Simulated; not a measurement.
# LiB2N2: a trial structure relaxed, part 2 of 4

Where does this trial cell of LiB2N2 go when cell and atoms are let free?

DFT PBE, scalar-relativistic, plane waves, PAW. Earlier steps stand in the parts before.

## 4. A loose first relaxation

The input, input.yaml:

```yaml
crystal:
  lattice:
    - [4.50181979, 0.0, 0.0]
    - [0.0, 4.86949937, 0.0]
    - [0.0, 0.0, 4.22792977]
  atoms:
    - { symbol: Li, position: [0.5, 0.1667, 0.25] }
    - { symbol: Li, position: [0.0, 0.6667, 0.25] }
    - { symbol: Li, position: [0.0, 0.3333, 0.75] }
    - { symbol: Li, position: [0.5, 0.8333, 0.75] }
    - { symbol: B, position: [0.83542907, 0.13449842, 0.42509121] }
    - { symbol: B, position: [0.83542907, 0.86550158, 0.92509121] }
    - { symbol: B, position: [0.16457093, 0.86550158, 0.57490879] }
    - { symbol: B, position: [0.16457093, 0.13449842, 0.07490879] }
    - { symbol: B, position: [0.66457093, 0.36550158, 0.92509121] }
    - { symbol: B, position: [0.33542907, 0.63449842, 0.07490879] }
    - { symbol: B, position: [0.66457093, 0.63449842, 0.42509121] }
    - { symbol: B, position: [0.33542907, 0.36550158, 0.57490879] }
    - { symbol: "N", position: [0.16457093, 0.86550158, 0.92509121] }
    - { symbol: "N", position: [0.83542907, 0.13449842, 0.07490879] }
    - { symbol: "N", position: [0.16457093, 0.13449842, 0.42509121] }
    - { symbol: "N", position: [0.83542907, 0.86550158, 0.57490879] }
    - { symbol: "N", position: [0.33542907, 0.63449842, 0.42509121] }
    - { symbol: "N", position: [0.33542907, 0.36550158, 0.92509121] }
    - { symbol: "N", position: [0.66457093, 0.36550158, 0.57490879] }
    - { symbol: "N", position: [0.66457093, 0.63449842, 0.07490879] }
basis:
  ecutwfc: 420
kpoints:
  mp_grid: { grid: [4, 4, 4] }
hamiltonian:
  xc: pbe
scf:
  occupations: { method: gaussian, width: 0.1 }
  lower_state_search: "off"
output:
  forces: true
  stress: true
  eigenvalues: true
relax:
  adjacent_minimum: "off"
  f_tol: 0.04
  max_steps: 70
  cell: { stress_tol: 0.4 }
```

The run is started by

```console
$ dft run input.yaml --threads 1 --pin off --max-ram 2560MiB --backend cpu --events-out ev --progress --plain --runs-dir out
```

What it wrote:

```text
Warning: RAYON_NUM_THREADS=1 ignored (pool sized by the plan → 1); use --threads N
Engine: dft, x86_64-unknown-linux-gnu
Pseudopotentials: kind: paw
Pseudopotential: Li, paw, valence charge 3, recommended cutoff 420 eV (normal), Li.paw
Pseudopotential: B, paw, valence charge 3, recommended cutoff 420 eV (normal), B.paw
Pseudopotential: N, paw, valence charge 5, recommended cutoff 420 eV (normal), N.paw
Functional definition: PBE
  parameter kappa = 0.804
  parameter beta = 0.06672455060314922
  exchange = pbe_x(kappa = kappa, mu = beta*pi^2/3)
  correlation = pbe_c(beta = beta)
Crystal: 20 atoms, lattice volume = 92.683 Å³
Basis set: ecut = 420 eV, 1785 PW (Γ), exchange–correlation on 64×72×60 points (8 copies of the dense FFT grid, shifted against one another)
Bands: 58, of which v1, the nominal top of the filled ones, is band 38 counted from 1 (37 counted from 0)
Symmetry: 8 space group operations
Space group: Pbcn (ITA 60), of the structure as read, at distance tolerance 4.5e-5 Å
k-points: 27 of 64
Non-local potential: Li, projectors of the file, l = 0: 3, l = 1: 2, l = 2: 1
Non-local potential: B, projectors of the file, l = 0: 2, l = 1: 2, l = 2: 1
Non-local potential: N, projectors of the file, l = 0: 2, l = 1: 2, l = 2: 1
PAW form: soft (Blöchl's): semilocal exchange-correlation on the pseudo side does not see the compensation charge
PAW one-centre angular grid: Li, 110 points (default); XC on 64 Gauss nodes
PAW one-centre angular grid: B, 110 points (default); XC on 64 Gauss nodes
PAW one-centre angular grid: N, 110 points (default); XC on 64 Gauss nodes
Initial density: superposition of atomic densities (neutral atoms: chi_scale 0, normalization atom), corrected by the library's trained network
Initial wavefunctions: pseudopotential atomic-orbital guess
Functional: x = pbe(κ = 0.804, μ = 0.2195149727645171), c = pbe(β = 0.06672455060314922)
SCF iter   1: F=—  HF=-5120.491576 eV  |F-HF|=—  |Δ(HF+E_count)|=         —  Δρ=4.39e-2  dr2=2.16e0  ethr=1.77e-3  ⟨swp⟩=6.2  Hψ=7281  notcnv=0  defer=137
preconditioner: auto → Kerker (q_TF=auto, 2.640 Å⁻¹)  [metal: Δε(μ)=0.062 eV  Ē_g=18.477 eV  σ=0.100 eV  W_gap=0.33  n_scr=28 (ndim 8)  ℏωp=31.8 eV  f_vac=0.000  D(μ)=3.18/eV (n_scr^D=26)]
SCF iter   2: F=—  HF=-5120.068962 eV  |F-HF|=—  |Δ(HF+E_count)|=   4.23e-1  Δρ=2.28e-2  dr2=6.89e-1  ethr=1.77e-3  ⟨swp⟩=3.0  Hψ=2790  notcnv=0  defer=344
SCF iter   3: F=—  HF=-5119.932042 eV  |F-HF|=—  |Δ(HF+E_count)|=   1.37e-1  Δρ=7.74e-3  dr2=8.34e-2  ethr=9.07e-4  ⟨swp⟩=2.9  Hψ=2238  notcnv=0  defer=344
SCF iter   4: F=—  HF=-5119.914712 eV  |F-HF|=—  |Δ(HF+E_count)|=   1.73e-2  Δρ=1.10e-3  dr2=6.21e-4  ethr=1.10e-4  ⟨swp⟩=2.8  Hψ=2545  notcnv=0  defer=346
SCF iter   5: F=—  HF=-5119.914823 eV  |F-HF|=—  |Δ(HF+E_count)|=   1.12e-4  Δρ=1.79e-4  dr2=2.77e-5  ethr=8.17e-7  ⟨swp⟩=2.4  Hψ=2334  notcnv=0  defer=346
SCF iter   6: F=—  HF=-5119.914750 eV  |F-HF|=—  |Δ(HF+E_count)|=   7.31e-5  Δρ=3.12e-5  dr2=7.12e-7  ethr=3.65e-8  ⟨swp⟩=2.9  Hψ=2368  notcnv=0  defer=346
SCF iter   7: F=-5119.914750 eV  HF=-5119.914750 eV  |F-HF|=7.36e-9  |Δ(HF+E_count)|=   1.03e-7  Δρ=5.64e-6  dr2=3.31e-8  ethr=1.32e-10  ⟨swp⟩=13.4  Hψ=8610  notcnv=0
SCF 1 converged in 7 iterations: F = -5119.914750 eV  dr2 = 3.31e-8
relax step   1: F+E_penalty+E_count = -5119.91475043 eV  Δ(F+E_penalty+E_count) = +0.000e0 eV  max|allowed force component| = 3.628e0 eV/Å  Δτ_max = 0.0000 Å  P = +161.348 GPa  Ω = 92.683 Å³  (7 SCF iters, dr2 threshold 1.00e-7 eV, accepted)
[... from here on, the SCF cycles and remarks between the steps are left out, and one step in 5 is shown ...]
relax step   2: F+E_penalty+E_count = -5129.01104670 eV  Δ(F+E_penalty+E_count) = -9.096e0 eV  max|allowed force component| = 1.754e0 eV/Å  Δτ_max = 0.0266 Å  P = +90.896 GPa  Ω = 102.608 Å³  energy of the carried Pulay correction = -5.532e-2 eV  (6 SCF iters, dr2 threshold 2.00e-6 eV, accepted)
relax step   5: F+E_penalty+E_count = -5137.96588590 eV  Δ(F+E_penalty+E_count) = -1.672e0 eV  max|allowed force component| = 1.280e0 eV/Å  Δτ_max = 0.0339 Å  P = +8.093 GPa  Ω = 123.270 Å³  energy of the carried Pulay correction = -1.543e-1 eV  (6 SCF iters, dr2 threshold 2.00e-6 eV, accepted)
relax step  10: F+E_penalty+E_count = -5144.63383560 eV  Δ(F+E_penalty+E_count) = -4.832e-1 eV  max|allowed force component| = 6.913e-1 eV/Å  Δτ_max = 0.0841 Å  P = -0.266 GPa  Ω = 137.287 Å³  energy of the carried Pulay correction = -2.115e-1 eV  (7 SCF iters, dr2 threshold 2.00e-6 eV, accepted)
relax step  15: F+E_penalty+E_count = -5149.38464703 eV  Δ(F+E_penalty+E_count) = -5.761e-1 eV  max|allowed force component| = 6.233e-1 eV/Å  Δτ_max = 0.0947 Å  P = +0.749 GPa  Ω = 130.984 Å³  energy of the carried Pulay correction = -1.867e-1 eV  (8 SCF iters, accepted)
relax step  20: F+E_penalty+E_count = -5152.12724825 eV  Δ(F+E_penalty+E_count) = -1.888e0 eV  max|allowed force component| = 5.266e-2 eV/Å  Δτ_max = 0.0000 Å  P = +11.567 GPa  Ω = 128.429 Å³  stress off target by 2.42e1 GPa  SCF on the basis re-selected at this cell (its energy is not comparable with the rows above)  (6 SCF iters)
relax step  25: F+E_penalty+E_count = -5152.85990692 eV  Δ(F+E_penalty+E_count) = +1.109e-3 eV  max|allowed force component| = 1.062e-1 eV/Å  Δτ_max = 0.0468 Å  P = -0.374 GPa  Ω = 144.869 Å³  energy of the carried Pulay correction = -1.121e-1 eV  (6 SCF iters, dr2 threshold 1.01e-6 eV, rejected (line search))
relax step  30: F+E_penalty+E_count = -5153.16425131 eV  Δ(F+E_penalty+E_count) = -4.024e-2 eV  max|allowed force component| = 9.600e-2 eV/Å  Δτ_max = 0.0992 Å  P = +0.625 GPa  Ω = 155.270 Å³  energy of the carried Pulay correction = -5.252e-2 eV  (6 SCF iters, dr2 threshold 2.00e-6 eV, accepted)
relax step  35: F+E_penalty+E_count = -5153.46132336 eV  Δ(F+E_penalty+E_count) = -3.950e-2 eV  max|allowed force component| = 3.558e-2 eV/Å  Δτ_max = 0.0956 Å  P = +0.046 GPa  Ω = 171.227 Å³  energy of the carried Pulay correction = -1.770e-1 eV  (7 SCF iters, accepted)
relax step  40: F+E_penalty+E_count = -5153.93828082 eV  Δ(F+E_penalty+E_count) = -4.372e-2 eV  max|allowed force component| = 2.439e-2 eV/Å  Δτ_max = 0.0034 Å  P = +1.416 GPa  Ω = 172.629 Å³  energy of the carried Pulay correction = -5.955e-3 eV  (5 SCF iters, dr2 threshold 2.00e-6 eV, accepted)
relax step  45: F+E_penalty+E_count = -5154.17394744 eV  Δ(F+E_penalty+E_count) = -4.551e-2 eV  max|allowed force component| = 1.051e-1 eV/Å  Δτ_max = 0.1675 Å  P = -0.635 GPa  Ω = 192.359 Å³  energy of the carried Pulay correction = -7.019e-2 eV  (7 SCF iters, dr2 threshold 1.33e-7 eV, accepted)
relax step  50: F+E_penalty+E_count = -5154.45936852 eV  Δ(F+E_penalty+E_count) = -2.043e-1 eV  max|allowed force component| = 2.856e-2 eV/Å  Δτ_max = 0.0000 Å  P = +1.189 GPa  Ω = 191.244 Å³  stress off target by 2.38e0 GPa  SCF on the basis re-selected at this cell (its energy is not comparable with the rows above)  (6 SCF iters)
relax step  55: F+E_penalty+E_count = -5154.55001290 eV  Δ(F+E_penalty+E_count) = -5.064e-2 eV  max|allowed force component| = 1.420e-2 eV/Å  Δτ_max = 0.0000 Å  P = +0.094 GPa  Ω = 201.017 Å³  stress off target by 4.68e-1 GPa  SCF on the basis re-selected at this cell (its energy is not comparable with the rows above)  (5 SCF iters)
relax step  58: F+E_penalty+E_count = -5154.55632775 eV  Δ(F+E_penalty+E_count) = -1.005e-2 eV  max|allowed force component| = 5.893e-3 eV/Å  Δτ_max = 0.0000 Å  P = -0.007 GPa  Ω = 203.894 Å³  stress off target by 1.14e-1 GPa  SCF on the basis re-selected at this cell (its energy is not comparable with the rows above)  (4 SCF iters)
[... 1 line left out ...]
SCF converged after 4 iterations
Free energy (F): -5154.556328 eV
Harris-Foulkes:  -5154.556328 eV  (|F-HF|=1.36e-9)
Internal energy: -5154.532712 eV  (E = F + TS)
E sigma→0 (E₀):  -5154.544520 eV
Entropy (-TS):   -0.023616 eV (-1.181 meV/atom)
Fermi energy:    6.926793 eV
--- Per-component energies (eV) ---
  E_band       = -545.297302
  E_kinetic    = 1551.442675
  E_local      = -4018.151990  (includes V_loc(G=0)·N_el)
  E_nonlocal   = 325.466104
  E_hartree    = 1398.571111
  E_xc         = -779.700048
  E_vxc        = -969.936125  (∫ρ·V_xc dr)
  E_paw        = -1736.495308  (= ΣΔE_a)
  E_vpaw       = -231.259942  (= ΣTr[D̂ρ^β])
  E_aug_tail   = 0.000847  (compensation charges beyond the density's cutoff)
  E_ewald      = -1895.666102
  E_smearing   = -0.023616  (= −TS)
  E_closure    = 0.000000  (closes the sum)
  Σ components = -5154.556328   (vs F -5154.556328, Δ=0.00e0)
--- Forces (eV/Å), atoms counted from 1 ---
  atom   1  Li    -0.00000000     0.00046540     0.00000000
  atom   2  Li     0.00000000     0.00046540     0.00000000
  atom   3  Li     0.00000000    -0.00046540    -0.00000000
  atom   4  Li    -0.00000000    -0.00046540    -0.00000000
  atom   5  B      0.00495371    -0.00015587    -0.00502491
  atom   6  B      0.00495371     0.00015587    -0.00502491
  atom   7  B     -0.00495371     0.00015587     0.00502491
  atom   8  B     -0.00495371    -0.00015587     0.00502491
  atom   9  B     -0.00495371     0.00015587    -0.00502491
  atom  10  B      0.00495371    -0.00015587     0.00502491
  atom  11  B     -0.00495371    -0.00015587    -0.00502491
  atom  12  B      0.00495371     0.00015587     0.00502491
  atom  13  N     -0.00018656     0.00015802    -0.00589337
  atom  14  N      0.00018656    -0.00015802     0.00589337
  atom  15  N     -0.00018656    -0.00015802    -0.00589337
  atom  16  N      0.00018656     0.00015802     0.00589337
  atom  17  N      0.00018656    -0.00015802    -0.00589337
  atom  18  N      0.00018656     0.00015802    -0.00589337
  atom  19  N     -0.00018656     0.00015802     0.00589337
  atom  20  N     -0.00018656    -0.00015802     0.00589337
  max |Σ_I F_I| component: 3.47e-18 eV/Å
--- Stress (GPa, compression-positive) ---
        0.113884      -0.000000       0.000000
       -0.000000      -0.073249      -0.000000
        0.000000      -0.000000      -0.060809
  P = ⅓ Tr σ = -0.0067 GPa (-0.067 kbar)
--- Band table (eV; the first three rows and the last of 27) ---
[... 4 lines left out ...]
--- Relaxed structure (52 steps of the walk, 48 accepted, 6 SCFs on fresh bases) ---
  F+E_penalty+E_count = -5154.55632775 eV   max|allowed force component| = 5.893e-3 eV/Å   (the final SCF, on the basis selected at the relaxed cell)
  cell:  # Å, volume = 203.8940 Å³
    - [9.261926662302471, 0.0, 0.0]
    - [0.0, 5.023821814945103, 0.0]
    - [0.0, 0.0, 4.381965084939624]
  atoms:
    - { symbol: Li, position: [0.5, 0.30574484002614183, 0.25] }
    - { symbol: Li, position: [1.880932458896093e-18, 0.8057448400261416, 0.25] }
    - { symbol: Li, position: [1.880932458896093e-18, 0.19425515997385812, 0.7500000000000001] }
    - { symbol: Li, position: [0.5, 0.6942551599738583, 0.7500000000000001] }
    - { symbol: B, position: [0.7707482046873289, 0.1279282512829528, 0.10251394227527708] }
    - { symbol: B, position: [0.7707482046873289, 0.8720717487170478, 0.6025139422752769] }
    - { symbol: B, position: [0.22925179531267081, 0.8720717487170478, 0.8974860577247232] }
    - { symbol: B, position: [0.22925179531267081, 0.1279282512829528, 0.39748605772472295] }
    - { symbol: B, position: [0.7292517953126711, 0.37207174871704707, 0.6025139422752769] }
    - { symbol: B, position: [0.27074820468732924, 0.627928251282953, 0.3974860577247229] }
    - { symbol: B, position: [0.7292517953126711, 0.627928251282953, 0.10251394227527705] }
    - { symbol: B, position: [0.27074820468732924, 0.37207174871704707, 0.8974860577247233] }
    - { symbol: N, position: [0.23428162626106966, 0.8728996532115723, 1.2316246196379226] }
    - { symbol: N, position: [0.7657183737389304, 0.12710034678842858, -0.23162461963792222] }
    - { symbol: N, position: [0.23428162626106966, 0.12710034678842858, 0.7316246196379225] }
    - { symbol: N, position: [0.7657183737389304, 0.8728996532115723, 0.26837538036207786] }
    - { symbol: N, position: [0.26571837373893037, 0.627100346788429, 0.7316246196379222] }
    - { symbol: N, position: [0.26571837373893037, 0.37289965321157137, 1.2316246196379226] }
    - { symbol: N, position: [0.7342816262610696, 0.37289965321157137, 0.26837538036207786] }
    - { symbol: N, position: [0.7342816262610696, 0.627100346788429, -0.23162461963792222] }
```

It took 13 min on 1 thread of Intel Xeon Platinum 8488C (Sapphire Rapids), shared host; peak memory 0.64 GiB.

Relaxation path:

```
step  energy from step 1 (eV/cell)  largest force component (eV/Å)  pressure (GPa)  volume (Å³)
   1                        0.0000                          3.6280          161.35        92.68
   2                       -9.0963                          1.7545           90.90       102.61
   3                      -13.9544                          0.7359           45.82       111.83
   4                      -16.3787                          1.0716           18.73       119.54
   5                      -18.0511                          1.2799            8.09       123.27
   6                      -19.7626                          0.9654            5.27       124.76
   7                      -21.3339                          1.1595            5.23       126.23
   8                      -22.9365                          1.0084            7.19       128.85
   9                      -24.2359                          0.6990            5.09       134.77
  10                      -24.7191                          0.6913           -0.27       137.29
  11                      -26.1571                          0.9822           -6.18       139.05
  12                      -27.7656                          1.6943           -7.72       137.34
  13                      -28.8938                          1.1362            7.02       129.46
  14                      -28.1932                          1.1471           -8.97       134.45
  15                      -29.4699                          0.6233            0.75       130.98
  16                      -29.7811                          0.5330            0.70       130.43
  17                      -30.1872                          0.3836           -0.02       128.84
  18                      -30.3033                          0.2396           -1.21       128.80
  19                      -30.3246                          0.0178            0.18       128.43
  20                      -32.2125                          0.0527           11.57       128.43
  21                      -32.7356                          0.1582            5.61       133.75
  22                      -32.8808                          0.4164            2.04       138.75
  23                      -32.9101                          0.2406           -2.09       145.30
  24                      -32.9463                          0.0809            0.07       145.11
  25                      -32.9452                          0.1062           -0.37       144.87
  26                      -32.9604                          0.0180           -0.14       144.71
  27                      -33.1648                          0.0184            0.56       144.71
  28                      -33.1863                          0.0364            0.82       146.76
  29                      -33.2093                          0.0545            0.38       150.39
  30                      -33.2495                          0.0960            0.63       155.27
  31                      -33.3146                          0.1552            0.73       160.26
  32                      -33.4191                          0.2080            0.61       165.40
  33                      -33.5071                          0.1758            0.09       170.70
  34                      -33.4418                          0.4815           -1.66       172.07
  35                      -33.5466                          0.0356            0.05       171.23
  36                      -33.5547                          0.0513            0.10       170.50
  37                      -33.5485                          0.0264           -0.08       171.22
  38                      -33.5527                          0.0034           -0.01       170.89
  39                      -33.9798                          0.0097            1.77       170.89
  40                      -34.0235                          0.0244            1.42       172.63
  41                      -34.0834                          0.0285            1.18       175.37
  42                      -34.1479                          0.0175            0.74       179.31
  43                      -34.1886                          0.0248            0.18       183.71
  44                      -34.2137                          0.0462           -0.21       187.95
  45                      -34.2592                          0.1051           -0.64       192.36
  46                      -34.3024                          0.0575           -0.05       193.54
  47                      -34.3191                          0.1005           -0.89       191.26
  48                      -34.3406                          0.0676            0.75       188.49
  49                      -34.3403                          0.0324           -0.02       191.24
  50                      -34.5446                          0.0286            1.19       191.24
  51                      -34.5497                          0.1826            0.02       195.14
  52                      -34.5873                          0.0623            0.25       198.59
  53                      -34.5766                          0.0565           -0.15       202.05
  54                      -34.5846                          0.0143           -0.03       201.02
  55                      -34.6353                          0.0142            0.09       201.02
  56                      -34.6334                          0.0121            0.00       203.13
  57                      -34.6315                          0.0059           -0.03       203.89
  58                      -34.6416                          0.0059           -0.01       203.89
```

Step 1 is the start. Steps 20, 27, 39, 50, 55, 58 each repeat the geometry before them on a plane-wave basis chosen anew, so the energy can jump there without any move. Steps 14, 25, 34, 37 were tried and not accepted. The walk judges its steps with a correction for the finite basis (Pulay term) that this column leaves out, so accepted steps can climb here and lower ones be refused.

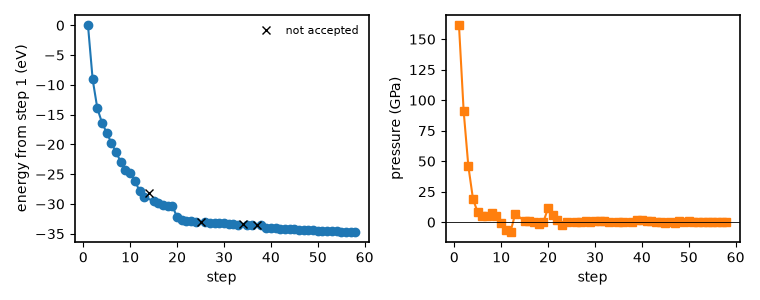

Energy and pressure along the relaxation.

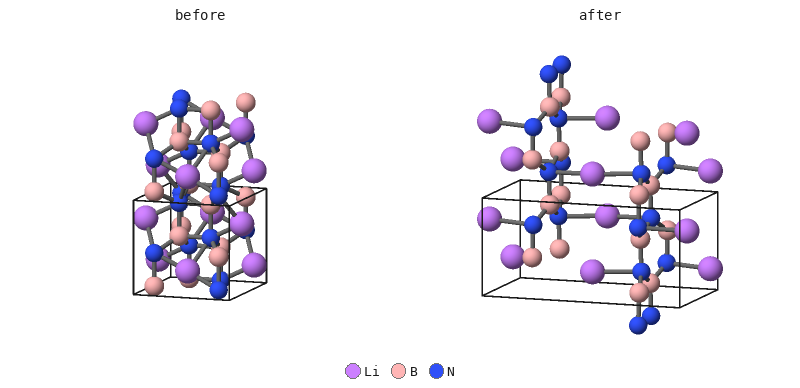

Before and after, at one scale.

|  | before | after | change |
| --- | --- | --- | --- |
| a (Å) | 4.502 | 9.262 | +105.7 % |
| b (Å) | 4.869 | 5.024 | +3.2 % |
| c (Å) | 4.228 | 4.382 | +3.6 % |
| volume (Å³/atom) | 4.63 | 10.19 | +120.0 % |
| shortest distance (Å) | 1.455 | 1.465 | +0.7 % |
| space group (0.01 Å) | Pbcn | Pbcn | same |

Forces and stress were held to the start's 8 operations: a distortion of lower symmetry was not tested.

(Part 2 of 4 ends here.)
